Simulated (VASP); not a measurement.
# Where the states of AlV₂C lie

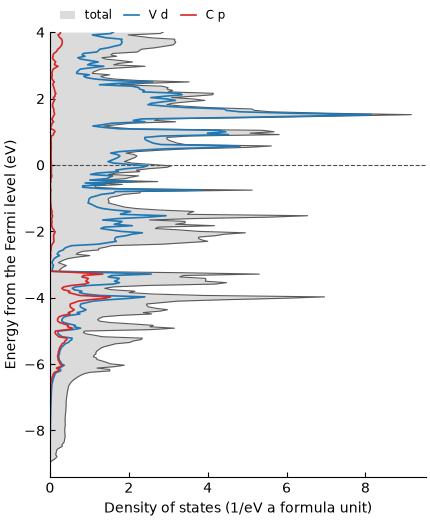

AlV₂C, hexagonal, space group P6₃/mmc (No. 194), a = 2.903 Å and c = 12.990 Å. Computed with PBE-D2 in VASP (13 × 13 × 3 k-points). Zero is the Fermi level.

The density of states at the Fermi level is 2.7 per eV and formula unit; within 0.3 eV of it the states are mostly V d (about 80 %). By $\gamma = \pi^2 k_B^2 N(E_F)/3$ this means an electronic heat capacity of 6.5 mJ/(mol K²) times the temperature, before electron–phonon coupling raises it. From about −8.9 eV up to zero the filled states follow one another without a break and hold about 15.2 electrons a formula unit; taken together they are mainly V d (about 40 %). The run's other about 17.8 electrons a formula unit lie deeper. The run allowed for magnetic moments and ended with none. Shares are parts of the total, and like the curves by orbital they count only what lies inside spheres round the atoms. The run says nothing on whether this crystal structure is the stable one.

The run (VASP, SCF and DOS, PBE with dispersion, spin-polarised, AlV2C, 8 atoms, k-mesh 13×13×3, cutoff 520 eV) took 67 s on 4 MPI ranks of Intel Xeon 6975P-C (Granite Rapids), shared host.
